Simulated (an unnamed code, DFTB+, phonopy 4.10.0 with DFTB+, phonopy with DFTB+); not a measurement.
# Sr3AsN (Pm-3m): cheap methods against DFT phonons, part 2 of 4

Wanted: phonons of Sr3AsN (Pm-3m) from tight binding beside DFT, with their cost.

unnamed code; DFT LDA, scalar-relativistic, plane waves, PAW (first level; the others are named where they enter).

So far. Step 2 (A probe with smearing): A gap of 0.34 eV opens on this mesh, so the crystal is taken as an insulator; the start stands at -3.3 GPa. Step 4 (Tight relaxation): The pressure is down to 0.003 GPa, small enough for phonons.

### 5. Linear response in the unnamed code

Linear response needs no supercell and no finite shift, so it serves as the reference. The response to a field is asked too, for the Born charges and infrared strengths. Its interpolated bands hold the LO-TO term, so only solved modes are compared with the displaced cells.

input.yaml

```yaml
crystal:
  lattice:
    - [4.9833284701, 0.0, 0.0]
    - [0.0, 4.9833284701, 0.0]
    - [0.0, 0.0, 4.9833284701]
  atoms:
    - { symbol: Sr, position: [0.0, 0.5, 0.5] }
    - { symbol: Sr, position: [0.5, 0.0, 0.5] }
    - { symbol: Sr, position: [0.5, 0.5, 0.0] }
    - { symbol: As, position: [0.0, 0.0, 0.0] }
    - { symbol: "N", position: [0.5, 0.5, 0.5] }
kpoints:
  mp_grid: { grid: [6, 6, 6] }
hamiltonian:
  xc: lda
scf:
  occupations: { method: fixed }
output:
  eigenvalues: true
phonons:
  method: dfpt
  dielectric: true
  rigid_motions: translations
  qmesh: [2, 2, 2]
  temperatures: { t_max: 1000, t_step: 50 }
  qpath:
    path:
      - [[0.0, 0.0, 0.0], [0.0, 0.5, 0.0], [0.5, 0.5, 0.0], [0.0, 0.0, 0.0], [0.5, 0.5, 0.5], [0.0, 0.5, 0.0]]
      - [[0.5, 0.5, 0.5], [0.5, 0.5, 0.0]]
    npoints: 12
```

The run is started by

```
$ dft run input.yaml --threads 2 --pin off --max-ram 5120MiB --backend cpu --events-out ev --progress --plain --runs-dir out
```

Numbers of over 12 decimals in the logs are rounded to 6 here.

What it wrote:

```text
[...]
Crystal: 5 atoms, lattice volume = 123.754 Å³
Basis set: ecut = 420 eV, 2469 PW (Γ), exchange–correlation on 72×72×72 points (8 copies of the dense FFT grid, shifted against one another)
Bands: 30, of which v1, the nominal top of the filled ones, is band 25 counted from 1 (24 counted from 0)
Symmetry: 48 space group operations
k-points: 80 of 216 (irreducible under 2 space group operations, time reversal used)
[...]
SCF iter   1: F=—  HF=-15485.455128 eV  |F-HF|=—  |Δ(HF+E_count)|=         —  Δρ=7.17e-3  dr2=6.70e-2  ethr=1.77e-3  ⟨swp⟩=5.6  Hψ=9589  notcnv=0  defer=177
[...]
SCF iter  10: F=-15485.442833 eV  HF=-15485.442833 eV  |F-HF|=5.46e-12  |Δ(HF+E_count)|=  1.27e-11  Δρ=5.80e-8  dr2=4.46e-12  ethr=1.00e-12  ⟨swp⟩=15.5  Hψ=17980  notcnv=0
SCF 1 converged in 10 iterations: F = -15485.442833 eV  dr2 = 4.46e-12
[...]
NSCF: frozen V_eff on 12 k-points
DFPT response loops at Γ: preconditioner auto → Resta (q_TF=auto, 2.346 Å⁻¹)  ε∞=14.7 (no band partly filled); β = 1.00, the filter's whole step (`scf.mixing.beta` (0.50) is not read by the response loops at its default; to damp them type it under 1.00, their step now; it binds the ground state too); Broyden in place of MSR1
── the response to a field inside a basis, on 10×10×10 k-points: an SCF that follows is theirs, and a resumed run solves both again ──
Bands: 26, of which v1, the nominal top of the filled ones, is band 25 counted from 1 (24 counted from 0)
k-points: 35
[...]
Eigensolver: Dense (35 Hₖ)
SCF iter   1: F=—  HF=-15485.434504 eV  |F-HF|=—  |Δ(HF+E_count)|=         —  Δρ=1.62e-4  dr2=2.20e-5  ethr=1.00e-1
[...]
SCF iter   5: F=-15485.434498 eV  HF=-15485.434498 eV  |F-HF|=1.17e-9  |Δ(HF+E_count)|=   4.79e-8  Δρ=3.64e-6  dr2=1.48e-8  ethr=6.10e-10
SCF 1 converged in 5 iterations: F = -15485.434498 eV  dr2 = 1.48e-8
[...]
WARN: field response: inside a basis, on 10×10×10 points, no mesh in reach settles it: take ε∞, Z* and everything formed from them with what they may err, as stated (eps_inf_uncertainty, zstar_uncertainty_e), and compare with field_mesh: kpoints on a denser kpoints.mp_grid
WARN: field response: ε∞ stands inside a basis, on 10×10×10 points; the force constants stand on the 6×6×6 k-mesh, whose period is 8.14 times the interband length at k = (0.0000, 0.0000, 0.0000), direct gap 0.279 eV, under 14: take them and everything formed from them as unconverged, and compare with a denser kpoints.mp_grid
[...]
DFPT response loops at q = (0, 0, -0.5) (fractional): preconditioner auto → Resta (q_TF=auto, 2.346 Å⁻¹)  ε∞=14.7 (no band partly filled); β = 1.00, the filter's whole step (`scf.mixing.beta` (0.50) is not read by the response loops at its default; to damp them type it under 1.00, their step now; it binds the ground state too); Broyden in place of MSR1
[...]
SCF converged after 10 iterations
Free energy (F): -15485.442833 eV
[...]
Internal energy: -15485.442833 eV  (E = F + TS)
E sigma→0 (E₀):  -15485.442833 eV
Fermi energy:    8.821658 eV
[...]
--- Band table (eV; the first three rows and the last of 80) ---
  k-point 0: bands = [... 21 lower, 7.9117, 8.8217, 8.8217, 8.8217, 9.1004, 9.1004, 9.3693, 10.0439, ... 1 higher]
  k-point 1: bands = [... 21 lower, 7.7892, 8.1490, 8.5838, 8.5838, 9.3552, 9.4821, 10.1571, 10.4609, ... 1 higher]
  k-point 2: bands = [... 21 lower, 7.5602, 7.5602, 8.3536, 8.3536, 10.0153, 10.1536, 10.4510, 11.7443, ... 1 higher]
  k-point 79: bands = [... 21 lower, 6.1033, 7.3396, 7.3396, 7.3396, 10.8883, 10.8883, 10.8883, 11.6552, ... 1 higher]
--- Phonons (Γ-DFPT): 4 representative perturbations + reference, on 80 of 216 k-points (Σ response iterations 12) ---
  k mesh reduced under 2 symmetry operations, with k and −k counted as one. Each operation leaves every solved perturbation unchanged. A smaller set is not considered because the run solves the response to a homogeneous field
  ASR residual: 1.142e-4 → 0.000e0 eV/Å²; symmetrization residual: 1.725e-6 eV/Å²
  ASR residual per site (eV/Å²): 1.14e-4 1.14e-4 1.14e-4 1.23e-5 3.78e-5
  Γ frequencies (cm⁻¹): 0.00 0.00 0.00 49.31 49.31 49.31 60.39 60.39 60.39 166.54 166.54 166.54 271.38 271.38 271.38
  ε∞ (high-frequency dielectric tensor):
       10.376920    -0.000000     0.000000
       -0.000000    10.376920     0.000000
        0.000000     0.000000    10.376920
  ε⁰ (static dielectric tensor: ions relaxed, cell fixed):
       65.123594    -0.000000     0.000000
       -0.000000    65.123594    -0.000000
        0.000000    -0.000000    65.123594
  ε⁰ − ε∞ (ionic part):
       54.746674    -0.000000     0.000000
       -0.000000    54.746674    -0.000000
        0.000000    -0.000000    54.746674
  softest optical mode at Γ: 49.31 cm⁻¹; the repairs (sum rule, projections) moved no ω² at Γ by more than (1.11 cm⁻¹)²
  Born effective charges Z* (e; rows j = field, columns β = displacement):
    site 0:
         2.72948    0.00000    0.00000
         0.00000    2.66360   -0.00000
         0.00000    0.00000    2.66360
    site 1:
         2.66360   -0.00000    0.00000
        -0.00000    2.72948   -0.00000
         0.00000    0.00000    2.66360
    site 2:
         2.66360    0.00000   -0.00000
        -0.00000    2.66360    0.00000
         0.00000    0.00000    2.72948
    site 3:
        -3.41376    0.00000    0.00000
        -0.00000   -3.41376   -0.00000
         0.00000    0.00000   -3.41376
    site 4:
        -4.64291   -0.00000    0.00000
        -0.00000   -4.64291   -0.00000
         0.00000    0.00000   -4.64291
  Z* charge neutrality: 2.186e-3 e pre-enforcement
  solved inside a basis spanned on kpoints, on 10×10×10 k-points transformed towards the longest dipole, which do not settle them: ε∞ is read to err by 7.9e-2, Z* by 9.6e-2 e (field_mesh: kpoints solves on kpoints); Z* is corrected for what the basis lacks
  optical modes at Γ without the LO–TO term, one row a degenerate level:
      ω (cm⁻¹)  modes    IR ((D/Å)²/amu)
         49.31      3             0.0000
         60.39      3            29.0635
        166.54      3             5.8305
        271.38      3            99.4821
  optical modes at Γ + LO–TO along q̂ = [1.0000, 0.0000, 0.0000]:
      ω (cm⁻¹)  modes    IR ((D/Å)²/amu)
         49.31      3             0.0000
         60.39      2            19.3757
        106.66      1             2.0368
        166.54      2             3.8870
        172.36      1             0.6831
        271.38      2            66.3214
        371.94      1            42.0721
  optical modes at Γ + LO–TO along q̂ = [0.0000, 1.0000, 0.0000]:
      ω (cm⁻¹)  modes    IR ((D/Å)²/amu)
         49.31      3             0.0000
         60.39      2            19.3757
        106.66      1             2.0368
        166.54      2             3.8870
        172.36      1             0.6831
        271.38      2            66.3214
        371.94      1            42.0721
  optical modes at Γ + LO–TO along q̂ = [0.0000, 0.0000, 1.0000]:
      ω (cm⁻¹)  modes    IR ((D/Å)²/amu)
         49.31      3             0.0000
         60.39      2            19.3757
        106.66      1             2.0368
        166.54      2             3.8870
        172.36      1             0.6831
        271.38      2            66.3214
        371.94      1            42.0721
--- Phonons (arbitrary-q DFPT): 4 irreducible q on the 2×2×2 mesh ---
  q = [0.0000, 0.0000, 0.0000] (star 1, of the zone-centre solve; hermiticity 2.70e-7, symmetrization 2.01e-7): -0.00 -0.00 0.00 49.31 49.31 49.31 60.39 60.39 60.39 166.54 166.54 166.54 271.38 271.38 271.38
  q = [0.0000, 0.0000, -0.5000] (star 3, 9 solved perturbations in 504 linear systems a pass and spin channel, the states on 64 of 216 k-point pairs; hermiticity 1.70e-7, symmetrization 8.22e-13): 40.47 40.47 63.34 72.87 72.87 78.63 78.63 106.23 121.28 159.00 159.00 197.65 297.90 297.90 453.63
[...]
sum rule: each row above includes the acoustic sum rule's correction from the zone centre's row sums; it moved no ω² by more than (0.86 cm⁻¹)²
  mesh force constants: q→R imaginary residual 4.48e-18; ASR residual 1.142e-4 → 0.000e0 eV/Å²; symmetrization residual 5.329e-15 eV/Å²
  interpolated dispersion: 75 rows × 15 modes
  density of states and harmonic sums: on the 14×14×14 q-mesh, interpolated from the force constants of a 2×2×2 supercell (with the dipole–dipole term)
  largest difference from the sums on the solved wave vectors: F 9.84e-2 eV, S 1.26e-4 and C_V 2.73e-5 eV/K
  zero-point energy: 0.141727 eV/cell   skipped modes (ω ≤ 0): 105, of them read as no rigid motion or as one in doubt: 102 (8.054e-1 modes/cell left out, lowest -50.36 cm⁻¹)   left out of the sums: 5.38e-2 of the cell's modes: C_V's classical limit lies that fraction below 3 k_B per atom; for a crystal, a wire or a layer, F and S can be off by more, and a phonons.interpolated_qmesh denser along its periods is the remedy for the sampling
```

Run time: 4 min. Hardware: 2 threads of Intel Xeon Platinum 8488C (Sapphire Rapids), shared host; peak memory 1.5 GiB.

Worked out from the results:

- sum-rule residual before enforcement: 1.14e-4 eV/Å²
- miss of the charge sum rule: 0.002186 e
- estimated error of the dielectric tensor: 0.07892
- estimated error of the Born charges: 0.09593 e
- lowest frequency on the path: -50.36 cm⁻¹
- share of modes beyond 3i cm⁻¹ on the dense interpolated mesh: 0.0551
- highest optical zone-centre mode (no LO-TO term): 271.4 cm⁻¹
- lowest optical zone-centre mode: 49.31 cm⁻¹
- mean high-frequency dielectric constant: 10.38
- largest Born charge in size (third of the trace): 4.643 e
- mean static dielectric constant: 65.12
- highest mode moved by the LO-TO term: 371.9 cm⁻¹
- lowest mode on the q mesh (acoustic ones at the zone centre apart): -50.36 cm⁻¹

Frequencies (cm⁻¹) at each irreducible wavevector; negative means imaginary. Frequencies by wavevector:

| q (fractions) | star | mode 1 | mode 2 | mode 3 | mode 4 | mode 13 | mode 14 | mode 15 |
| --- | --- | --- | --- | --- | --- | --- | --- | --- |
| 0 0 0 | 1 | 0 | 0 | 0 | 49.31 | 271.4 | 271.4 | 271.4 |
| 0 0 -0.5 | 3 | 40.47 | 40.47 | 63.34 | 72.87 | 297.9 | 297.9 | 453.6 |
| 0 -0.5 -0.5 | 3 | -50.36 | 67.9 | 67.9 | 75.9 | 312.2 | 423.9 | 423.9 |
| -0.5 -0.5 -0.5 | 1 | -48.41 | -48.41 | -48.41 | 82.31 | 440.1 | 440.1 | 440.1 |

No LO-TO term; unit eigenvectors of the mass-weighted matrix. Modes at Γ, with each element's share of the kinetic energy:

| mode | frequency (cm⁻¹) | symmetry | Sr % | As % | N % |
| --- | --- | --- | --- | --- | --- |
| 1 | 0.0 | T1u | 75 | 21 | 4 |
| 2 | 0.0 | T1u | 75 | 21 | 4 |
| 3 | 0.0 | T1u | 75 | 21 | 4 |
| 4 | 49.3 | T2u | 100 | 0 | 0 |
| 5 | 49.3 | T2u | 100 | 0 | 0 |
| 6 | 49.3 | T2u | 100 | 0 | 0 |
| 7 | 60.4 | T1u | 26 | 74 | 0 |
| 8 | 60.4 | T1u | 26 | 74 | 0 |
| 9 | 60.4 | T1u | 26 | 74 | 0 |
| 10 | 166.5 | T1u | 86 | 4 | 10 |
| 11 | 166.5 | T1u | 86 | 4 | 10 |
| 12 | 166.5 | T1u | 86 | 4 | 10 |
| 13 | 271.4 | T1u | 14 | 1 | 86 |
| 14 | 271.4 | T1u | 14 | 1 | 86 |
| 15 | 271.4 | T1u | 14 | 1 | 86 |

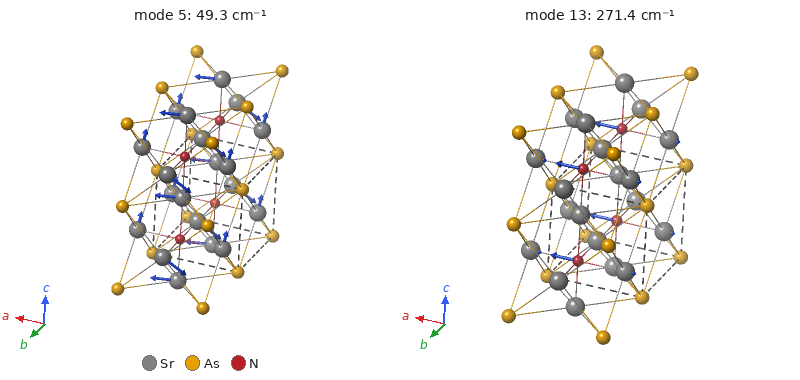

Displacement patterns of modes 5 and 13 at Γ; arrows are exaggerated. 1×2×2 cells are drawn. Some periodic images of atoms are drawn too.

Transverse modes. Infrared lines, with heights relative to the strongest:

| position (cm⁻¹) | label | IR intensity ((D/Å)²/amu), degenerate modes summed, relative |
| --- | --- | --- |
| 49 | T2u | 0.0 |
| 60 | T1u | 29 |
| 166 | T1u | 5.9 |
| 271 | T1u | 100 |

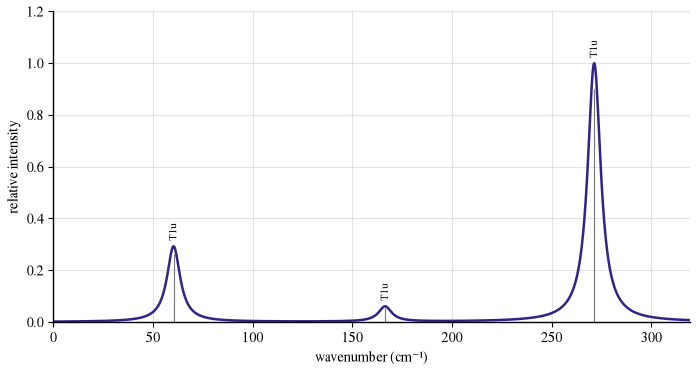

The infrared spectrum, broadened with Lorentzians of width 8 cm⁻¹; bars mark the lines.

The lowest mode on the 2×2×2 mesh, acoustic ones at Γ apart, is imaginary, 50i cm⁻¹.

### 6. Forces on displaced supercells, DFTB+ GFN1-xTB

Moving one atom of a 2×2×2 supercell by 0.01 Å and reading all forces gives a row of force constants; symmetry keeps the number of cells small. Extended tight binding keeps a minimal basis and fitted matrix elements, to save cost against DFT; its parameters were fitted to molecules.

This step: GFN1-xTB tight binding, periodic (DFTB+ 25.1).

forces.py

```python
import os
import numpy as np
from ase.io import read, write
from ase.units import Rydberg
from ase.calculators.dftb import Dftb
from glob import glob

def calculator(label):
    return Dftb(label=label, directory=label, kpts={'size': (3, 3, 3), 'gamma': True}, Hamiltonian_='xTB', Hamiltonian_Method='GFN1-xTB', Hamiltonian_SCCTolerance=1e-8, Hamiltonian_MaxSCCIterations=200, Hamiltonian_Filling='Fermi { Temperature [K] = 300 }', Hamiltonian_Mixer='Broyden { MixingParameter = 0.1 }')

forces = []
for name in sorted(glob('POSCAR-*')):
    atoms = read(name, format='vasp')
    atoms.calc = calculator(name.replace('POSCAR', 'disp'))
    forces.append(atoms.get_forces())
    print(name, 'energy', round(atoms.get_potential_energy(), 6), 'eV  largest force', round(float(abs(forces[-1]).max()), 5), 'eV/A', flush=True)
np.save('forces.npy', np.array(forces))
```

POSCAR

```
Sr As N 
 1.0000000000000000
     4.9833284701000000    0.0000000000000000    0.0000000000000000
     0.0000000000000000    4.9833284701000000    0.0000000000000000
     0.0000000000000000    0.0000000000000000    4.9833284701000000
 Sr  As  N  
   3   1   1
Direct
  0.0000000000000000  0.4999999999999999  0.4999999999999999
  0.4999999999999999  0.0000000000000000  0.4999999999999999
  0.4999999999999999  0.4999999999999999  0.0000000000000000
  0.0000000000000000  0.0000000000000000  0.0000000000000000
  0.4999999999999999  0.4999999999999999  0.4999999999999999
```

displace.py

```python
import phonopy
from phonopy.interface.calculator import read_crystal_structure, write_supercells_with_displacements
cell, info = read_crystal_structure('POSCAR', interface_mode='vasp')
ph = phonopy.Phonopy(cell, supercell_matrix=[2, 2, 2], primitive_matrix='P')
ph.generate_displacements(distance=0.01)
write_supercells_with_displacements('vasp', ph.supercell, ph.supercells_with_displacements)
ph.save('phonopy_disp.yaml')
print(len(ph.supercells_with_displacements), 'displaced supercells of', len(ph.supercell), 'atoms')
```

The run is started by

```
$ python displace.py
$ OMP_NUM_THREADS=2 python forces.py
```

What it wrote:

```text
POSCAR-001 energy -1593.448309 eV  largest force 0.07735 eV/A
POSCAR-002 energy -1593.448616 eV  largest force 0.01504 eV/A
POSCAR-003 energy -1593.448445 eV  largest force 0.04925 eV/A
```

The largest force components lie between 0.015 and 0.077 eV/Å.

### 7. From forces to phonons, DFTB+ GFN1-xTB

Forces over shifts give the constants, symmetry fills in the rest, and the drift of the forces is removed so that the acoustic modes vanish at Γ. Only wavevectors that fit the supercell are exact.

phonons.py

```python
import numpy as np
import phonopy

ph = phonopy.load('phonopy_disp.yaml', produce_fc=False, is_nac=False)
f = np.load('forces.npy')
ph.forces = f - f.mean(axis=1, keepdims=True)
ph.produce_force_constants()
ph.symmetrize_force_constants()
ph.run_mesh([2, 2, 2], is_gamma_center=True)
m = ph.get_mesh_dict()
for q, w, x in zip(m['qpoints'], m['weights'], m['frequencies']):
    print('q', np.round(q, 4), 'weight', w, 'THz', np.round(x, 3))
ph.run_mesh([15, 15, 15], is_gamma_center=True)
ph.run_thermal_properties(temperatures=[100, 300], cutoff_frequency=0.05)
for t, F, S, C in zip(*ph.thermal_properties.thermal_properties):
    print(f'T {t:.0f} K  F {F:.3f} kJ/mol  S {S:.3f} J/K/mol  Cv {C:.3f} J/K/mol')
```

The run is started by

```
$ python phonons.py
```

What it wrote:

```text
<dir> DeprecationWarning: get_mesh_dict() is deprecated. Use the mesh property to access the Mesh result object; its qpoints, weights, frequencies, eigenvectors, and group_velocities attributes replace the dict keys.
  m = ph.get_mesh_dict()
q [0. 0. 0.] weight 1 THz [-0.     0.     0.     1.502  1.502  1.502  2.684  2.684  2.684  5.551
  5.551  5.551  7.912  7.912  7.912]
q [-0.5  0.   0. ] weight 3 THz [ 1.833  1.833  2.012  2.012  2.872  3.111  3.111  3.345  4.157  5.29
  5.29   5.857  8.085  8.085 11.86 ]
q [-0.5 -0.5  0. ] weight 3 THz [ 0.93   2.1    2.386  2.386  3.312  3.312  3.65   3.65   4.481  4.765
  5.367  6.764  8.271 10.28  10.28 ]
q [-0.5 -0.5 -0.5] weight 1 THz [ 1.114  1.114  1.114  2.244  2.244  2.244  4.529  4.529  5.159  5.159
  5.159  7.638 10.053 10.053 10.053]
T 100 K  F 10.805 kJ/mol  S 74.162 J/K/mol  Cv 84.454 J/K/mol
T 300 K  F -16.973 kJ/mol  S 188.826 J/K/mol  Cv 117.565 J/K/mol
```

Worked out from the results:

| Property | Result |
| --- | --- |
| share of modes beyond 3i cm⁻¹ on the dense interpolated mesh | 0 |
| mean frequency | 154.1 cm⁻¹ |
| Debye temperature (second moment) | 334 K |
| logarithmic mean frequency | 128.5 cm⁻¹ |
| lowest frequency on the path | 0 cm⁻¹ |
| highest optical zone-centre mode (no LO-TO term) | 263.9 cm⁻¹ |
| lowest optical zone-centre mode | 50.11 cm⁻¹ |
| lowest mode on the q mesh (acoustic ones at the zone centre apart) | 31.01 cm⁻¹ |
| zero-point energy per atom | 28.66 meV |
| heat capacity at 300 K | 23.51 J/(mol atoms K) |
| vibrational entropy at 300 K | 37.78 J/(mol atoms K) |

No LO-TO term; unit eigenvectors of the mass-weighted matrix. The modes at Γ (shares of kinetic energy by element, %):

| mode | frequency (cm⁻¹) | symmetry | Sr % | As % | N % |
| --- | --- | --- | --- | --- | --- |
| 1 | 0.0 | T1u | 75 | 21 | 4 |
| 2 | 0.0 | T1u | 75 | 21 | 4 |
| 3 | 0.0 | T1u | 75 | 21 | 4 |
| 4 | 50.1 | T1u | 23 | 77 | 0 |
| 5 | 50.1 | T1u | 23 | 77 | 0 |
| 6 | 50.1 | T1u | 23 | 77 | 0 |
| 7 | 89.5 | T2u | 100 | 0 | 0 |
| 8 | 89.5 | T2u | 100 | 0 | 0 |
| 9 | 89.5 | T2u | 100 | 0 | 0 |
| 10 | 185.2 | T1u | 85 | 1 | 15 |
| 11 | 185.2 | T1u | 85 | 1 | 15 |
| 12 | 185.2 | T1u | 85 | 1 | 15 |
| 13 | 263.9 | T1u | 18 | 1 | 81 |
| 14 | 263.9 | T1u | 18 | 1 | 81 |
| 15 | 263.9 | T1u | 18 | 1 | 81 |

Frequencies (cm⁻¹) at each irreducible wavevector; negative means imaginary. Frequencies by wavevector:

| q (fractions) | star | mode 1 | mode 2 | mode 3 | mode 4 | mode 13 | mode 14 | mode 15 |
| --- | --- | --- | --- | --- | --- | --- | --- | --- |
| 0 0 0 | 1 | 0 | 0 | 0 | 50.11 | 263.9 | 263.9 | 263.9 |
| -0.5 0 0 | 3 | 61.15 | 61.15 | 67.13 | 67.13 | 269.7 | 269.7 | 395.6 |
| -0.5 -0.5 0 | 3 | 31.01 | 70.04 | 79.6 | 79.6 | 275.9 | 342.9 | 342.9 |
| -0.5 -0.5 -0.5 | 1 | 37.17 | 37.17 | 37.17 | 74.85 | 335.3 | 335.3 | 335.3 |

Phonopy, no LO-TO term. The phonon branches at the labelled points (cm⁻¹):

| point | branch 1 | branch 2 | branch 3 | branch 4 | branch 12 | branch 13 | branch 14 | branch 15 |
| --- | --- | --- | --- | --- | --- | --- | --- | --- |
| Γ | 0 | 0 | 0 | 50 | 185 | 264 | 264 | 264 |
| X | 61 | 61 | 67 | 67 | 195 | 270 | 270 | 396 |
| M | 31 | 70 | 80 | 80 | 226 | 276 | 343 | 343 |
| Γ | 0 | 0 | 0 | 50 | 185 | 264 | 264 | 264 |
| R | 37 | 37 | 37 | 75 | 255 | 335 | 335 | 335 |
| X | 61 | 61 | 67 | 67 | 195 | 270 | 270 | 396 |
| jump to R | 37 | 37 | 37 | 75 | 255 | 335 | 335 | 335 |
| M | 31 | 70 | 80 | 80 | 226 | 276 | 343 | 343 |

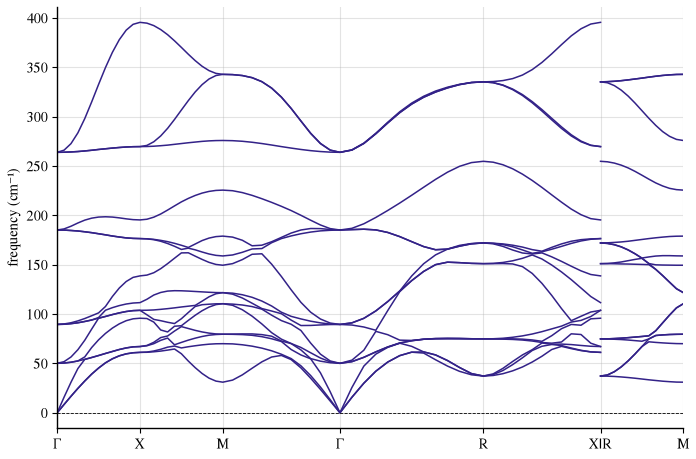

Phonon branches along the path.

The phonon density of states has structure finer than the step of the table below, so its rows give means over 50 cm⁻¹, whole bins alone (the curve runs from -10 to 415 cm⁻¹). Peaks (cm⁻¹: height): As 75.5: 0.128; N 276.0: 0.0627, 294.7: 0.0476, 313.4: 0.0337, 337.5: 0.0403; Sr 64.8: 0.0670, 126.3: 0.0455, 169.1: 0.101, 217.2: 0.0253.

Phonopy on the run's constants, 11x11x11 mesh, Gaussian sigma 3.0 cm-1. Table of phonon density of states by wavenumber; means over each step; values in 1/cm⁻¹/cell:

| wavenumber (cm⁻¹) | As | N | Sr |
| --- | --- | --- | --- |
| 50 | 0.0367 | 3.9e-4 | 0.0373 |
| 100 | 0.0230 | 2.8e-4 | 0.0469 |
| 150 | 1.0e-4 | 0.00108 | 0.0599 |
| 200 | 6.0e-5 | 0.00151 | 0.0268 |
| 250 | 1.8e-5 | 0.00753 | 0.00666 |
| 300 | 4.6e-5 | 0.0257 | 0.00191 |
| 350 | 4.1e-5 | 0.0219 | 2.2e-4 |

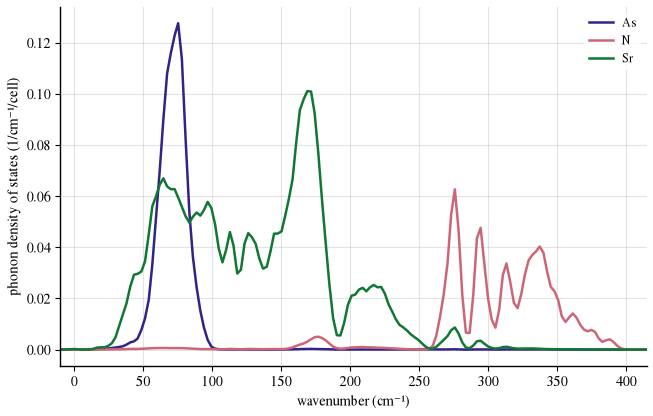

Phonon density of states, plotted against wavenumber.

Harmonic thermodynamic functions per atom, summed over the density of states scaled to three modes an atom; melting is ignored. Thermodynamic functions:

| T (K) | F_vib (meV/atom) | S (J/mol-atom/K) | C_V (J/mol-atom/K) |
| --- | --- | --- | --- |
| 0 | 28.66 | 0 | 0 |
| 50 | 27.75 | 5.598 | 9.716 |
| 100 | 22.39 | 14.85 | 16.89 |
| 200 | -0.6 | 28.52 | 22.01 |
| 300 | -35.23 | 37.78 | 23.51 |
| 400 | -78.09 | 44.64 | 24.11 |
| 500 | -127.3 | 50.05 | 24.4 |
| 600 | -181.5 | 54.52 | 24.56 |
| 700 | -240 | 58.31 | 24.66 |
| 800 | -302.2 | 61.61 | 24.73 |
| 900 | -367.6 | 64.53 | 24.77 |
| 1000 | -435.9 | 67.14 | 24.8 |

The highest mode goes from 454 cm⁻¹ in the first level to 396 cm⁻¹ in the same cell, which was relaxed with LDA and not with GFN1-xTB. The imaginary modes of the first level are gone.

[end of part 2 of 4]

[Host names and launcher messages were left out of these logs when they were recorded.]

[Logs are printed without paths, hosts, clocks, repeated set-up lines and the standing remarks that a program may print on its own settings, such as how far it seeks lower states.]

[Hosts, paths, dates, database ids (printed as entryN), source tags and the programs' standing remarks are cut or masked in the printed files.]
